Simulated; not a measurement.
**In2S3 (R-3c): band gap by G0W0 on HSE06**

How far does one-shot GW move the HSE06 gap of In2S3 (R-3c)?

Main program and level: unnamed code; HSE06, then G0W0 on it, plane waves, PAW.

### 1. The structure

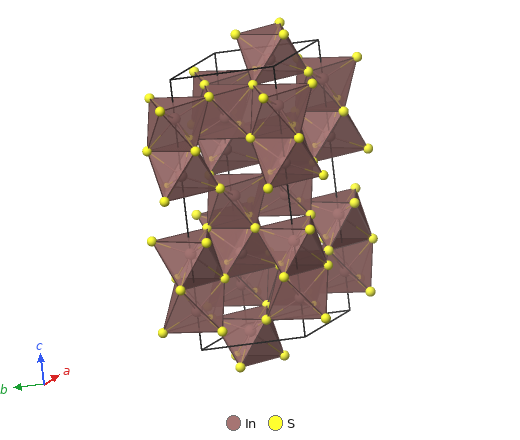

The starting structure, seen from a free direction (indium brown, sulfur yellow). This picture shows the conventional cell, with its axes. Some periodic images of atoms are drawn too.

Geometry: measured cell, ions relaxed with PBEsol. The runs that relaxed it are not among those shown. The default PAW set here is soft_2. Its files were made with PBE.

### 2. HSE06 levels on the mesh and at listed points

HSE06 mixes in a quarter of exact exchange at short range.

This step: DFT, HSE06, plane waves, PAW.

File input.yaml:

```yaml
crystal:
  lattice:
    - [3.2805, 1.8939975581, 5.8566666667]
    - [-3.2805, 1.8939975581, 5.8566666667]
    - [0.0, -3.7879951162, 5.8566666667]
  atoms:
    - { symbol: In, position: [0.3554877276, 0.3554877276, 0.3554877276] }
    - { symbol: In, position: [0.1445122724, 0.1445122724, 0.1445122724] }
    - { symbol: In, position: [0.6445122724, 0.6445122724, 0.6445122724] }
    - { symbol: In, position: [0.8554877276, 0.8554877276, 0.8554877276] }
    - { symbol: S, position: [0.5471086967, 0.9528913033, 0.25] }
    - { symbol: S, position: [0.25, 0.5471086967, 0.9528913033] }
    - { symbol: S, position: [0.9528913033, 0.25, 0.5471086967] }
    - { symbol: S, position: [0.4528913033, 0.0471086967, 0.75] }
    - { symbol: S, position: [0.75, 0.4528913033, 0.0471086967] }
    - { symbol: S, position: [0.0471086967, 0.75, 0.4528913033] }
kpoints:
  mp_grid: { grid: [4, 4, 4] }
  band_path:
    path:
      - [0.0, 0.0, 0.0]
      - [0.5, 0.5, 0.5]
      - [0.76361186, 0.23638814, 0.5]
      - [0.5, -0.23638814, 0.23638814]
      - [0.5, 0.0, 0.0]
      - [0.36819407, -0.36819407, 0.0]
      - [0.63180593, 0.0, 0.36819407]
      - [0.5, 0.0, 0.5]
      - [0.184097035, -0.184097035, 0.0]
    npoints: 1
hamiltonian:
  xc: hse06
scf:
  occupations: { method: fixed }
  n_extra_bands: 7
output:
  eigenvalues: true
  write_density: true
  write_potential: true
  elf: true
  volumetric_format: npy
```

Started as:

```sh
$ dft run input.yaml --threads 3 --pin off --max-ram 92160MiB --backend cuda --events-out ev --progress --plain --runs-dir out --devices 1 --max-vram 13GiB
```

Numbers of over 12 decimals in the logs are rounded to 6 here.

Output:

```text
scf.n_extra_bands = 7 over 44 filled bands (N_el = 88.0): the run solves 51 bands
GPUs: using 1 of 1 available (devices: 1).
Engine: dft, x86_64-unknown-linux-gnu
Pseudopotentials: kind: paw
Pseudopotential: In, paw, valence charge 13, recommended cutoff 420 eV (normal), In.paw
Pseudopotential: S, paw, valence charge 6, recommended cutoff 420 eV (normal), S.paw
Functional definition: HSE06
  parameter a = 0.25
  parameter omega = 0.11/bohr
  exchange = pbe_x - a*pbe_x_sr(omega) + a*exact_x_sr(omega)
  correlation = pbe_c
davidson cushion auto → on  (no smearing: the cushion is to keep the highest requested band from converging to the state above it; pin scf.eigensolver.cushion to override)
device memory: the entry about to start is reckoned to put 4.2 GiB on a device that reports 48.1 GiB free (of which the cap on the GPU budget leaves the run 13.0 GiB)
GPU FFT provider: cuFFT
GPU libraries: cuBLAS 13.8.2, cuFFT 12.4.0, cuSOLVER 12.3.4
Crystal: 10 atoms, lattice volume = 218.334 Å³
Basis set: ecut = 420 eV, 4243 PW (Γ)
Bands: 51, of which v1, the nominal top of the filled ones, is band 44 counted from 1 (43 counted from 0)
Symmetry: 12 space group operations
Space group: R-3c (ITA 167), of the structure as read, at distance tolerance 6.0e-5 Å
k-points: 13 of 64
Non-local potential: In, projectors of the file, l = 0: 2, l = 1: 2, l = 2: 2, l = 3: 2
Non-local potential: S, projectors of the file, l = 0: 2, l = 1: 2, l = 2: 2
PAW form: soft (Blöchl's): semilocal exchange-correlation on the pseudo side does not see the compensation charge
PAW frozen core: In, regenerated for the run's functional, and the local potential with it (the file was generated under x = pbe(κ = 0.804, μ = 0.219515), c = pbe(β = 0.066725))
PAW frozen core: S, regenerated for the run's functional, and the local potential with it (the file was generated under x = pbe(κ = 0.804, μ = 0.219515), c = pbe(β = 0.066725))
PAW one-centre angular grid: In, 590 points (default); XC on 64 Gauss nodes
PAW one-centre angular grid: S, 110 points (default); XC on 64 Gauss nodes
Initial density: superposition of atomic densities (neutral atoms: chi_scale 0, normalization atom), corrected by the library's trained network
Initial wavefunctions: pseudopotential atomic-orbital guess
GPU buffer pool allocated for 110592 grid points (all kernels)
GPU transforms: local potential and band sums: pruned to the plane-wave sphere, on 48×48×48
Functional: x = pbe(κ = 0.804, μ = 0.219515), c = pbe(β = 0.066725), warm-up for x = pbe(κ = 0.804, μ = 0.219515) + 0.25 (exact − pbe) at short range (hse, ω = 0.207870 Å⁻¹), c = pbe(β = 0.066725); HSE06 as pw.x's `hse` composes it (authors' and Libxc's form: `xc: wpbeh`)
SCF iter   1: F=—  HF=-27808.911786 eV  |F-HF|=—  |Δ(HF+E_count)|=         —  Δρ=1.50e-3  dr2=4.25e-3  ethr=1.77e-3  ⟨swp⟩=9.3  Hψ=3287  notcnv=0
preconditioner: auto → none  [insulator: Δε(μ)=0.654 eV  Ē_g=12.727 eV  n_scr=58 (ndim 8)  ℏωp=23.6 eV  f_vac=0.018]
iter 2 solved again at ethr=4.28e-7 eV; its pass at ethr=4.83e-6 eV (dr2=3.77e-4 eV) is discarded
SCF iter   2: F=—  HF=-27808.917499 eV  |F-HF|=—  |Δ(HF+E_count)|=   5.71e-3  Δρ=5.56e-4  dr2=3.80e-4  ethr=4.28e-7  ⟨swp⟩=4.7  Hψ=4611  notcnv=0  defer=7
SCF iter   3: F=—  HF=-27808.917780 eV  |F-HF|=—  |Δ(HF+E_count)|=   2.81e-4  Δρ=2.91e-4  dr2=7.42e-5  ethr=4.28e-7  ⟨swp⟩=3.7  Hψ=1764  notcnv=0  defer=1
SCF iter   4: F=-27808.917946 eV  HF=-27808.917936 eV  |F-HF|=9.49e-6  |Δ(HF+E_count)|=   1.56e-4  Δρ=8.23e-5  dr2=1.08e-5  ethr=8.43e-8  ⟨swp⟩=3.8  Hψ=1840  notcnv=0  defer=2
SCF 1 stopped early in 4 iterations: F = -27808.917946 eV  dr2 = 1.08e-5
  greatest PAW one-centre occupation: 0.985 electrons in one spin orbital (limit 2), on the In atom at site 3 (counted from 0), in its partial waves of l = 2
device memory: the entry about to start is reckoned to put 5.0 GiB (of the 5.0 GiB reckoned in all, the device holds 0.1 GiB already) on a device that reports 51.7 GiB free (of which the cap on the GPU budget leaves the run 12.9 GiB)
GPU FFT provider: cuFFT
GPU libraries: cuBLAS 13.8.2, cuFFT 12.4.0, cuSOLVER 12.3.4
Initial density: handed on by an earlier stage of this run
Initial wavefunctions: those handed on with the density
GPU buffer pool allocated for 110592 grid points (all kernels)
GPU transforms: local potential and band sums: pruned to the plane-wave sphere, on 48×48×48
Functional: x = pbe(κ = 0.804, μ = 0.219515) + 0.25 (exact − pbe) at short range (hse, ω = 0.207870 Å⁻¹), c = pbe(β = 0.066725); HSE06 as pw.x's `hse` composes it (authors' and Libxc's form: `xc: wpbeh`)
Exchange kernel: α = 0.2500, screened, ω = 0.2079 Å⁻¹, Wigner–Seitz truncation, v(0) = 1046.8840 eV·Å³, q-mesh 4×4×4, nearest image of the exchange supercell L = 26.24 Å, pair-density grid 30×30×30, without the augmentation charges, whose exchange is taken in its separable form by FFT convolution over the k-point mesh (sized by the pseudopotential files, 40×40×40 at the most), smooth part of the exact exchange by density-matrix convolution in up to 6.32 GiB of GPU memory as planned if the GPU has room (build and FFT work areas not counted)
Frozen-core exchange: fock
SCF iter   1: F=—  HF=-27828.409462 eV  |F-HF|=—  |Δ(HF+E_count)|=         —  Δρ=6.25e-3  dr2=5.57e-2  ethr=1.23e-7  ⟨swp⟩=10.5  Hψ=4905  notcnv=0
preconditioner: auto → none  [insulator: Δε(μ)=1.591 eV  Ē_g=14.682 eV  n_scr=58 (ndim 8)  ℏωp=23.6 eV  f_vac=0.019]
SCF iter   2: F=—  HF=-27828.395796 eV  |F-HF|=—  |Δ(HF+E_count)|=   1.37e-2  Δρ=2.44e-3  dr2=1.24e-2  ethr=1.23e-7  ⟨swp⟩=6.9  Hψ=3110  notcnv=0  defer=6
SCF iter   3: F=—  HF=-27828.430497 eV  |F-HF|=—  |Δ(HF+E_count)|=   3.47e-2  Δρ=1.26e-3  dr2=3.30e-3  ethr=1.23e-7  ⟨swp⟩=7.1  Hψ=3211  notcnv=0
SCF iter   4: F=—  HF=-27828.429604 eV  |F-HF|=—  |Δ(HF+E_count)|=   8.93e-4  Δρ=1.56e-4  dr2=1.51e-4  ethr=1.23e-7  ⟨swp⟩=5.0  Hψ=2629  notcnv=0
SCF iter   5: F=—  HF=-27828.430187 eV  |F-HF|=—  |Δ(HF+E_count)|=   5.83e-4  Δρ=1.44e-4  dr2=4.14e-5  ethr=8.60e-8  ⟨swp⟩=5.0  Hψ=2222  notcnv=0
SCF iter   6: F=-27828.430176 eV  HF=-27828.430176 eV  |F-HF|=4.02e-7  |Δ(HF+E_count)|=   1.10e-5  Δρ=2.52e-5  dr2=4.31e-6  ethr=4.32e-8  ⟨swp⟩=3.0  Hψ=1634  notcnv=0
SCF 2 stopped early in 6 iterations: F = -27828.430176 eV  dr2 = 4.31e-6
  greatest PAW one-centre occupation: 0.987 electrons in one spin orbital (limit 2), on the In atom at site 3 (counted from 0), in its partial waves of l = 2
hybrid outer 1: dexx = +4.113e-2 eV, tail = 5.29e-5 eV
GPU FFT provider: cuFFT
GPU libraries: cuBLAS 13.8.2, cuFFT 12.4.0, cuSOLVER 12.3.4
GPU buffer pool allocated for 110592 grid points (all kernels)
GPU transforms: local potential and band sums: pruned to the plane-wave sphere, on 48×48×48
Exchange kernel: α = 0.2500, screened, ω = 0.2079 Å⁻¹, Wigner–Seitz truncation, v(0) = 1046.8840 eV·Å³, q-mesh 4×4×4, nearest image of the exchange supercell L = 26.24 Å, pair-density grid 30×30×30, without the augmentation charges, whose exchange is taken in its separable form by FFT convolution over the k-point mesh (sized by the pseudopotential files, 40×40×40 at the most), smooth part of the exact exchange by density-matrix convolution in up to 6.32 GiB of GPU memory as planned if the GPU has room (build and FFT work areas not counted)
Frozen-core exchange: fock
SCF iter   1: F=—  HF=-27828.429121 eV  |F-HF|=—  |Δ(HF+E_count)|=         —  Δρ=4.09e-5  dr2=3.64e-6  ethr=3.00e-7  ⟨swp⟩=2.8  Hψ=1501  notcnv=0
preconditioner: auto → none  [insulator: Δε(μ)=1.640 eV  Ē_g=14.706 eV  n_scr=58 (ndim 8)  ℏωp=23.6 eV  f_vac=0.019]
iter 2 solved again at ethr=1.80e-10 eV; its pass at ethr=3.03e-9 eV (dr2=1.59e-7 eV) is discarded
SCF iter   2: F=—  HF=-27828.429121 eV  |F-HF|=—  |Δ(HF+E_count)|=   4.39e-7  Δρ=1.46e-5  dr2=2.63e-7  ethr=1.80e-10  ⟨swp⟩=2.5  Hψ=3863  notcnv=0
SCF iter   3: F=-27828.429122 eV  HF=-27828.429122 eV  |F-HF|=6.35e-9  |Δ(HF+E_count)|=   5.98e-7  Δρ=6.78e-6  dr2=5.45e-8  ethr=1.80e-10  ⟨swp⟩=5.5  Hψ=2430  notcnv=0  defer=1
SCF 3 converged in 3 iterations: F = -27828.429122 eV  dr2 = 5.45e-8
  greatest PAW one-centre occupation: 0.987 electrons in one spin orbital (limit 2), on the In atom at site 2 (counted from 0), in its partial waves of l = 2
hybrid outer 2: dexx = +6.802e-7 eV, tail = 1.31e-7 eV, Δε = 2.77e-3 eV (about 1.90e-4 eV left of the loop's levels)
the search or the solves at the SCF's close seem to have found levels that the self-consistency loop had missed (the run counts 1). By its estimate they hold under 1e-12 electrons; where the run keeps them, the occupations were computed again with them
device memory: the entry about to start is reckoned to put 1.5 GiB on a device that reports 60.4 GiB free (of which the cap on the GPU budget leaves the run 13.0 GiB)
NSCF: frozen V_eff on 9 k-points
hybrid SCF converged: 2 outer / 9 inner (+4 warm-up), last move |dexx| = 6.80e-7 eV, tail = 1.31e-7 eV
Stability not checked: this state was not tested for a lower state beside it, because the functional holds exact exchange (a hybrid, or Hartree-Fock), whose exchange loop this test does not read (fock_operator; see scf.lower_state_search)
Free energy (F): -27828.429121 eV
Frozen-core exchange: fock
Harris-Foulkes:  -27828.429122 eV  (|F-HF|=6.35e-9)
Internal energy: -27828.429121 eV  (E = F + TS)
E sigma→0 (E₀):  -27828.429121 eV
Fermi energy:    6.422099 eV
--- Per-component energies (eV) ---
  E_band       = -291.362900
  E_kinetic    = 1618.431591
  E_local      = -5749.726537  (includes V_loc(G=0)·N_el)
  E_nonlocal   = 1648.705483
  E_hartree    = 2260.979594
  E_xc         = -1148.792250
  E_vxc        = -736.273232  (∫ρ·V_xc dr)
  E_exx        = -198.117551  (= α·E_x^exact, valence–valence)
  E_paw        = -20353.377931  (= ΣΔE_a)
  E_vpaw       = -1198.228721  (= ΣTr[D̂ρ^β])
  E_aug_tail   = 0.000116  (compensation charges beyond the density's cutoff)
  E_ewald      = -5908.016460
  E_core_change = 1.484824  (= ΣΔE_core)
  E_smearing   = -0.000000  (= −TS)
  E_closure    = -0.000000  (closes the sum)
  Σ components = -27828.429121   (vs F -27828.429121, Δ=3.64e-12)
--- Band table (eV; the first three rows and the last of 13) ---
  k-point 0: bands = [... 40 lower, 6.2067, 6.2067, 6.2568, 6.2568, 8.0619, 9.8497, 10.4308, 12.5939, ... 3 higher]
  k-point 1: bands = [... 40 lower, 5.7960, 5.8393, 6.2846, 6.4219, 9.5255, 9.7678, 10.7798, 11.6480, ... 3 higher]
  k-point 2: bands = [... 40 lower, 5.4570, 5.4570, 6.3027, 6.3027, 9.7647, 9.7647, 10.7928, 10.7928, ... 3 higher]
  k-point 12: bands = [... 40 lower, 6.1807, 6.1807, 6.1807, 6.1807, 9.6976, 9.6976, 11.0801, 11.0801, ... 3 higher]
```

Elapsed: 66 s, on 1 × NVIDIA H100 80GB HBM3 (shared by 6 runs) with 3 threads of AMD EPYC 7R13 (Zen 3), shared host; peak memory 1.8 GiB; 1.9 min of CPU time.

The column dr2 measures how far the density is from self-consistency, as an energy; F and HF (Harris–Foulkes) agree once it is small.

Numbers from this step:

- gap: 1.565 eV
- valence top at: k = (0.184, -0.184, 0.000)
- conduction bottom at: Γ
- least direct gap: 1.805 eV
- exact-exchange fraction: 0.25

Over mesh and listed points the gap is 1.565 eV, from k = (0.184, -0.184, 0.000) to k = Γ. The least direct gap found is 1.805 eV, at k = Γ. On the 4×4×4 mesh alone the same run gives 1.640 eV, so that mesh misses an edge of HSE06: 1.640 − 1.565 = +0.075 eV.

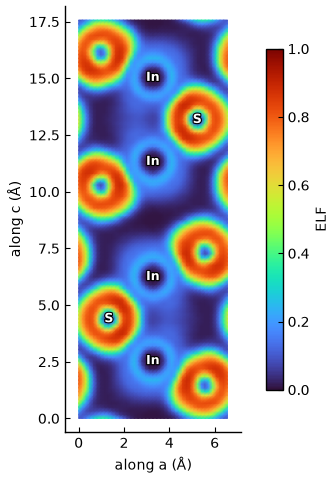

ELF in the ac plane of the conventional cell at fractional y = 0.000, with atoms of In and S within 0.2 Å of it. It is the smooth field of the valence electrons, not physical close to the nuclei. The map starts off the cell's origin, so that atoms lie inside it.

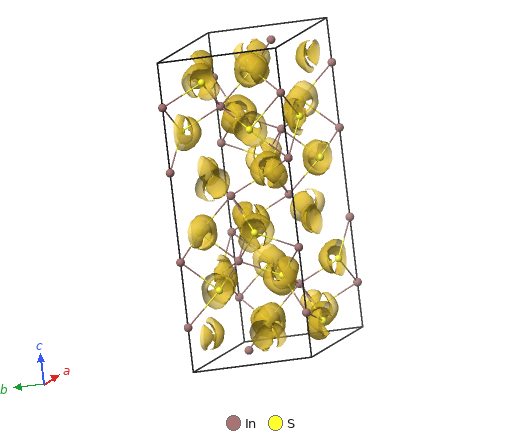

Surface of ELF = 0.82.

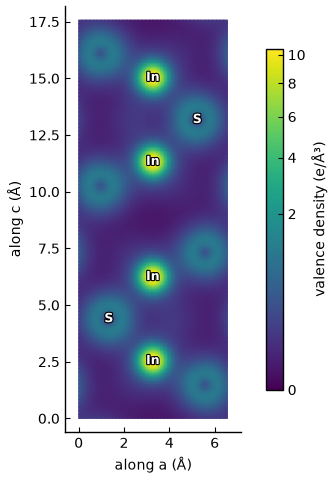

Valence density in the ac plane of the conventional cell at fractional y = 0.000, with atoms of In and S within 0.2 Å of it. It is the smooth field of the valence electrons, not physical close to the nuclei. The map starts off the cell's origin, so that atoms lie inside it. The colour scale is stretched toward low values.

(Continued in part 2 of 2.)

[Paths, hosts, dates, memory and timing lines, banners, echoed tables and standing remarks are left out of the program output.]

[Logs are printed without paths, hosts, clocks, repeated set-up lines and the standing remarks that a program may print on its own settings, such as how far it seeks lower states.]

[Runs of the session that timed out or met a known fault of the program may be left out.]

[Cells called generated may have been cut or substituted from an entry of the Crystallography Open Database or the Materials Project.]

[Hosts, paths, dates, database ids (printed as entryN), source tags and the programs' standing remarks are cut or masked in the printed files.]

[Where an RPA ε∞ is given, it is that of the G0W0 mesh and is not shown converged in it. Names of k-points follow the symmetry that the program found, which can be lower than the space group named. Band edges on a path are those of the sampled points; other points can move an edge, and change direct to indirect where valleys lie close.]

[Hybrid gaps are those of their k-mesh and are not shown converged in it.]
